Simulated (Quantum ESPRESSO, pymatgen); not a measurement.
# How much do settings move the PBEsol cell of HfMo2?, part 2 of 2

A determination of HfMo2 (Metallofizika (Akad. Nauk Ukraiskoi SSR, Inst. Metallofiziki) 46 84 1973; from the Crystallography Open Database) has the symmetry Fd-3m by its coordinates and, in the standard setting, a = 7.5500 Å; the temperature isn't stated. Of 3 other database entries left by a screen for date, conditions and known doubts (one for each paper, copies merged, outliers from papers on other subjects dropped), 2 agree within 0.3 % on the edges; their volumes differ by -0.2 to +1.1 %. The edges are given to two decimals, so volume errors under about 0.2 % aren't resolved. The calculations give a static lattice, without the thermal and zero-point expansion that the measured cell holds, so a cell somewhat smaller than measured can be the better one. Before PBEsol is judged against this, how far do numerical settings move its result?

Plane-wave DFT relaxations.

So far. Step 4 (PBEsol, k-mesh 6×6×6): PBEsol, k-mesh 6×6×6: volume error -2.5 %, against -2.5 % for PBEsol; the edges move by 0.00 % at most. Step 5 (PBEsol, cutoff 408 eV): PBEsol, cutoff 408 eV: volume error -3.1 %, against -2.5 % for PBEsol; the edges move by 0.18 % at most.

## Step 6: PBEsol, k-mesh 10×10×10

Level of this step: DFT, PBEsol, plane waves, GBRV 1.5 ultrasoft potentials, scalar-relativistic, no spin, cell and ions relaxed at zero pressure, no thermal or zero-point expansion (Quantum ESPRESSO).

This run takes the base input with another k-mesh, to see whether the cell has converged in Brillouin-zone sampling.

File pw.in:

```
&control
  calculation = 'vc-relax'
  pseudo_dir = './'
  outdir = './tmp'
  disk_io = 'none'
  tstress = .true.
  tprnfor = .true.
  forc_conv_thr = 3.89e-04
  etot_conv_thr = 1.0e-4
  nstep = 60
/
&system
  ibrav = 0
  nat = 6
  ntyp = 2
  ecutwfc = 40
  ecutrho = 240
  occupations = 'smearing'
  smearing = 'fd'
  degauss = 0.00367
/
&electrons
  conv_thr = 3.0e-08
  mixing_beta = 0.4
  electron_maxstep = 120
/
&ions
/
&cell
  press_conv_thr = 0.15
/
ATOMIC_SPECIES
  Hf 178.490 hf_pbesol_v1.uspp.F.UPF
  Mo 95.950 mo_pbesol_v1.uspp.F.UPF
CELL_PARAMETERS angstrom
  0.00000000 3.77500000 3.77500000
  3.77500000 0.00000000 3.77500000
  3.77500000 3.77500000 0.00000000
ATOMIC_POSITIONS crystal
  Hf 0.00000000 0.00000000 0.00000000
  Hf 0.25000000 0.25000000 0.25000000
  Mo 0.62500000 0.62500000 0.62500000
  Mo 0.12500000 0.62500000 0.62500000
  Mo 0.62500000 0.62500000 0.12500000
  Mo 0.62500000 0.12500000 0.62500000
K_POINTS automatic
  10 10 10 0 0 0
```

Command:

```console
OMP_NUM_THREADS=1 mpirun -n 4 pw.x -nk 4 -in pw.in > pw.x.log
```

Log:

```text
[banner, memory and clock lines left out]
Program PWSCF v.7.5 starts

          URL

     Message from routine setup:
     using ibrav=0 with symmetry is DISCOURAGED, use correct ibrav instead

     G-vector sticks info

     bravais-lattice index     =            0
     lattice parameter (alat)  =      10.0886  a.u.
     unit-cell volume          =     726.0683 (a.u.)^3
     number of atoms/cell      =            6
[...]
Computing stress (Cartesian axis) and pressure

     negative rho (up, down):  2.211E-01 0.000E+00
          total   stress  (Ry/bohr**3)                   (kbar)     P=        0.13
[...]
-0.00000000   0.00000089  -0.00000000           -0.00        0.13       -0.00
  -0.00000000  -0.00000000   0.00000089           -0.00       -0.00        0.13

     Message from routine punch:
     Nothing written, as per user request (disk_io='none')

     [... timings left out ...]
[key lines of the parts left out:]
!    total energy              =    -874.49917281 Ry
the Fermi energy is    18.5413 ev
convergence has been achieved in  17 iterations
```

The job ended after 5.5 min (4 MPI ranks of Arm Neoverse V1, shared host; peak memory 0.85 GiB; 22 min of CPU time).

Conventional cell: a = 7.4880 Å (-0.82 %); volume 17.494 Å³ an atom.

PBEsol, k-mesh 10×10×10: volume error -2.4 %, against -2.5 % for PBEsol; the edges move by 0.03 % at most.

## Step 7: PBEsol (QE, PseudoDojo)

Quantum ESPRESSO runs PBEsol again with another set of potentials, PseudoDojo 0.4.1 norm-conserving, and a cutoff of 1143 eV that wasn't tested.

Changes to pw.in since step 6:

```diff
@@ -15,4 +15,4 @@
   ntyp = 2
-  ecutwfc = 40
-  ecutrho = 240
+  ecutwfc = 84
+  ecutrho = 336
   occupations = 'smearing'
@@ -32,4 +32,4 @@
 ATOMIC_SPECIES
-  Hf 178.490 hf_pbesol_v1.uspp.F.UPF
-  Mo 95.950 mo_pbesol_v1.uspp.F.UPF
+  Hf 178.490 Hf.upf
+  Mo 95.950 Mo.upf
 CELL_PARAMETERS angstrom
@@ -46,2 +46,2 @@
 K_POINTS automatic
-  10 10 10 0 0 0
+  8 8 8 0 0 0
```

Log:

```text
[banner, memory and clock lines left out]
Program PWSCF v.7.5 starts

          URL

     Message from routine setup:
     using ibrav=0 with symmetry is DISCOURAGED, use correct ibrav instead

     G-vector sticks info

     bravais-lattice index     =            0
     lattice parameter (alat)  =      10.0886  a.u.
     unit-cell volume          =     726.0683 (a.u.)^3
     number of atoms/cell      =            6
[...]
Total force =     0.000000     Total SCF correction =     0.000000

     Computing stress (Cartesian axis) and pressure

          total   stress  (Ry/bohr**3)                   (kbar)     P=       -0.06
[...]
0.00000000  -0.00000042   0.00000000            0.00       -0.06        0.00
  -0.00000000   0.00000000  -0.00000042           -0.00        0.00       -0.06

     Message from routine punch:
     Nothing written, as per user request (disk_io='none')

     [... timings left out ...]
[key lines of the parts left out:]
!    total energy              =    -787.80737478 Ry
the Fermi energy is    18.3854 ev
convergence has been achieved in  16 iterations
```

The job ended after 5.9 min (4 MPI ranks; peak memory 0.72 GiB).

Conventional cell: a = 7.4963 Å (-0.71 %); volume 17.552 Å³ an atom.

PBEsol (QE, PseudoDojo): volume error -2.1 %, against -2.5 % for PBEsol; the edges move by 0.14 % at most.

## Step 8: PBEsol, k-mesh 1×1×1

The next run changes the settings shown in the input.

Changes to pw.in since step 7:

```diff
@@ -9,3 +9,3 @@
   etot_conv_thr = 1.0e-4
-  nstep = 60
+  nstep = 30
 /
@@ -15,4 +15,4 @@
   ntyp = 2
-  ecutwfc = 84
-  ecutrho = 336
+  ecutwfc = 40
+  ecutrho = 240
   occupations = 'smearing'
@@ -32,4 +32,4 @@
 ATOMIC_SPECIES
-  Hf 178.490 Hf.upf
-  Mo 95.950 Mo.upf
+  Hf 178.490 hf_pbesol_v1.uspp.F.UPF
+  Mo 95.950 mo_pbesol_v1.uspp.F.UPF
 CELL_PARAMETERS angstrom
@@ -46,2 +46,2 @@
 K_POINTS automatic
-  8 8 8 0 0 0
+  1 1 1 0 0 0
```

Log:

```text
[banner, memory and clock lines left out]
Program PWSCF v.7.5 starts

          URL

     Message from routine setup:
     using ibrav=0 with symmetry is DISCOURAGED, use correct ibrav instead

     Message from routine divide_et_impera:
     suboptimal parallelization: some nodes have no k-points

     G-vector sticks info

     bravais-lattice index     =            0
     lattice parameter (alat)  =      10.0886  a.u.
     unit-cell volume          =     726.0683 (a.u.)^3
     number of atoms/cell      =            6
     number of atomic types    =            2
     number of electrons       =        80.00
     number of Kohn-Sham states=           48
     kinetic-energy cutoff     =      40.0000  Ry
     charge density cutoff     =     240.0000  Ry
     scf convergence threshold =      3.0E-08
     mixing beta               =       0.4000
     number of iterations used =            8  plain     mixing
     energy convergence thresh.=      1.0E-04
     force convergence thresh. =      3.9E-04
     press convergence thresh. =      1.5E-01
     Exchange-correlation= SLA  PW   PSX  PSC
                           (   1   4  10   8   0   0   0)
     nstep                     =           30

     celldm(1)=  10.088598  celldm(2)=   0.000000  celldm(3)=   0.000000
     celldm(4)=   0.000000  celldm(5)=   0.000000  celldm(6)=   0.000000

     crystal axes: (cart. coord. in units of alat)
               a(1) = (   0.000000   0.707107   0.707107 )
               a(2) = (   0.707107   0.000000   0.707107 )
               a(3) = (   0.707107   0.707107   0.000000 )

     reciprocal axes: (cart. coord. in units 2 pi/alat)
               b(1) = ( -0.707107  0.707107  0.707107 )
               b(2) = (  0.707107 -0.707107  0.707107 )
               b(3) = (  0.707107  0.707107 -0.707107 )

     PseudoPot. # 1 for Hf read from file:
     ./hf_pbesol_v1.uspp.F.UPF
     Pseudo is Ultrasoft + core correction, Zval = 12.0
     Generated by new atomic code, or converted to UPF format
     Using radial grid of  921 points,  8 beta functions with:
                l(1) =   0
                l(2) =   0
                l(3) =   0
[...]
Q(r) pseudized with  6 coefficients,  rinner =    1.200   1.200   1.200
                                                       1.200   1.200   1.200
                                                       1.200

     PseudoPot. # 2 for Mo read from file:
     ./mo_pbesol_v1.uspp.F.UPF
     Pseudo is Ultrasoft + core correction, Zval = 14.0
     Generated by new atomic code, or converted to UPF format
     Using radial grid of  889 points,  6 beta functions with:
[...]
Q(r) pseudized with  6 coefficients,  rinner =    1.000   1.000   1.000
[...]
1.000   1.000

     atomic species   valence    mass     pseudopotential
     Hf               12.00   178.49000     Hf( 1.00)
     Mo               14.00    95.95000     Mo( 1.00)

     48 Sym. Ops., with inversion, found (24 have fractional translation)

   Cartesian axes

     site n.     atom                  positions (alat units)
         1        Hf     tau(   1) = (   0.0000000  -0.0000000  -0.0000000  )
         2        Hf     tau(   2) = (   0.3466424   0.3466424   0.3466424  )
[...]
5        Mo     tau(   5) = (   0.5199636   0.5199636   0.8666059  )
         6        Mo     tau(   6) = (   0.5199636   0.8666059   0.5199636  )

     number of k points=     1  Fermi-Dirac smearing, width (Ry)=  0.0037
     [... k-point list left out ...]

     Dense  grid:    43143 G-vectors     FFT dimensions: (  60,  60,  60)

     Smooth grid:    23409 G-vectors     FFT dimensions: (  40,  40,  40)

     Check: negative core charge=   -0.000011

     Initial potential from superposition of free atoms

     starting charge      75.9961, renormalised to      80.0000

[...]
Starting wfcs are   78 randomized atomic wfcs

     per-process dynamical memory:    85.6 Mb

     Self-consistent Calculation

[...]
total energy              =    -874.17612266 Ry
[...]
iteration # 25     ecut=    40.00 Ry     beta= 0.40
     Davidson diagonalization with overlap
     ethr =  3.98E-12,  avg # of iterations =  5.0

[...]
total energy              =    -874.17612266 Ry
     estimated scf accuracy    <          9.8E-09 Ry

     iteration # 26     ecut=    40.00 Ry     beta= 0.40
     Davidson diagonalization with overlap
     ethr =  3.98E-12,  avg # of iterations =  3.0

[...]
End of self-consistent calculation
     [... eigenvalues left out ...]
     the Fermi energy is    20.0666 ev

!    total energy              =    -874.17612266 Ry
     estimated scf accuracy    <          2.8E-10 Ry
     smearing contrib. (-TS)   =      -0.02787632 Ry
     internal energy E=F+TS    =    -874.14824634 Ry

     The total energy is F=E-TS. E is the sum of the following terms:
     one-electron contribution =    -129.86169991 Ry
     hartree contribution      =     109.70460570 Ry
     xc contribution           =    -227.94508597 Ry
     ewald contribution        =    -626.04606616 Ry

     convergence has been achieved in  26 iterations

     negative rho (up, down):  2.154E-01 0.000E+00

     Forces acting on atoms (cartesian axes, Ry/au):

[...]
atom    5 type  2   force =    -0.00000000   -0.00000000    0.00000000
     atom    6 type  2   force =     0.00000000   -0.00000000    0.00000000

     Total force =     0.000000     Total SCF correction =     0.000000

     Computing stress (Cartesian axis) and pressure

     negative rho (up, down):  2.154E-01 0.000E+00
          total   stress  (Ry/bohr**3)                   (kbar)     P=        0.39
[...]
-0.00000000   0.00000265   0.00000000           -0.00        0.39        0.00
   0.00000000  -0.00000000   0.00000265            0.00       -0.00        0.39

     Message from routine punch:
     Nothing written, as per user request (disk_io='none')

     [... timings left out ...]
```

Elapsed: 63 s, on 4 MPI ranks; peak memory 0.71 GiB.

The run finished. A setting was moved off its sound value on purpose, so it serves as a test and not as the result.

The fault put into the input: one k-point (grid = [1, 1, 1]).

Cell at the end: a = 7.402 Å, against 7.486 Å for PBEsol.

So few k-points sample the bands at unrepresentative places. The cure is a mesh converged for this cell size.

## Step 9: Side by side

```csv
run,Δa (%),ΔV (%),wall time
PBEsol,-0.85,-2.5,4 min
"PBEsol, cutoff 735 eV",-0.80,-2.4,4.9 min
"PBEsol, k-mesh 6×6×6",-0.86,-2.5,2.2 min
"PBEsol, cutoff 408 eV",-1.03,-3.1,2.1 min
"PBEsol, k-mesh 10×10×10",-0.82,-2.4,5.5 min
"PBEsol (QE, PseudoDojo)",-0.71,-2.1,5.9 min
```

Quantum ESPRESSO times are on 4 MPI ranks of Arm Neoverse V1, shared host.

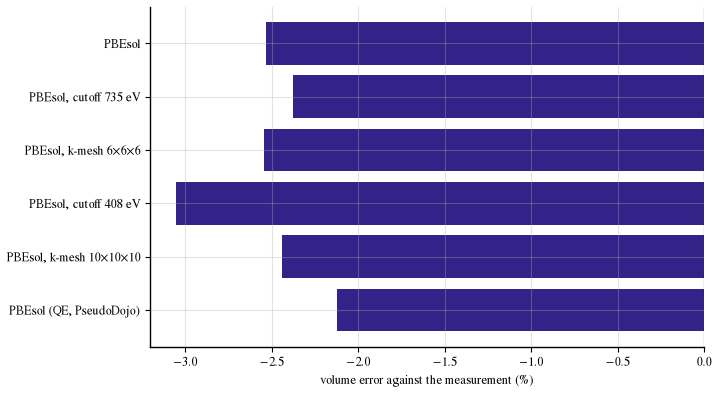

Volume error of each run; bars to the left are cells smaller than measured.

## Step 10: What came out

- measured volume: 17.932 Å³ an atom
- PBEsol, base settings: 17.478 Å³ an atom (-2.5 %)
- range over the runs of the table: -3.1 to -2.1 %

Among the runs of the table, settings and potentials move the PBEsol volume by 0.5 points at most (PBEsol, cutoff 408 eV) and single edges by 0.18 %, against a volume error of -2.5 % in the base run. A denser mesh and a higher cutoff move no edge by more than 0.06 %. With other potentials the volume differs by +0.4 points (PBEsol (QE, PseudoDojo)); their own cutoffs and meshes weren't tested, so this compares set-ups and not programs. Thermal and zero-point motion add to the measured volume, from a few tenths of a percent in stiff or open networks to a few percent in soft salts, soft metals and crystals of the lightest elements. A static lattice lacks it, so the fair target lies below the measured volume, by an amount that wasn't calculated. The other entries differ from the reference by up to 1.1 % in volume. No run shown here has spin-orbit coupling, which can matter for elements this heavy. The series held 8 more runs that this account leaves out, of which 1 used unsound settings on purpose. Their results may lie outside the ranges given here.

[Logs are printed without paths, hosts, clocks, repeated set-up lines and the standing remarks that a program may print on its own settings, such as how far it seeks lower states.]

[Hosts, paths, dates, database ids (printed as entryN), source tags and the programs' standing remarks are cut or masked in the printed files.]

[Quantum ESPRESSO's closing line is left out.]
